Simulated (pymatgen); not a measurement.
# Site occupancy in a powder pattern: S for O in TbAg₃C₆N₆H₆O₃

TbAg₃C₆N₆H₆O₃ in the hexagonal space group P6₃/mcm, with a = 6.669 Å and c = 18.371 Å. Kinematic patterns for neutrons of 1.594 Å, with 30 % of the O atoms replaced at random by S. Each pattern is scaled to its strongest line.

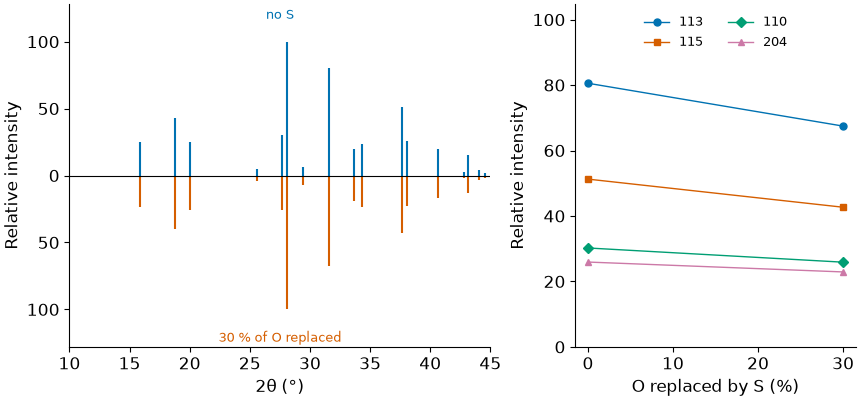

(113) at 31.58° changes most, from 81 % of the strongest line to 67 %. For neutrons O has a scattering length of 5.8 fm and S one of 2.8 fm, so the site's average goes to 4.9 fm. The cell was kept fixed, so the lines stay where they are; in a real solid solution the lattice constants would change too and shift them.

Unless a measurement is named, the values are calculated.

Run times and hardware (pymatgen, neutron powder pattern, TbAg3H6C6N6O3): 2 runs, 1.2 s each, on 1 thread of Arm Neoverse V2, shared host.
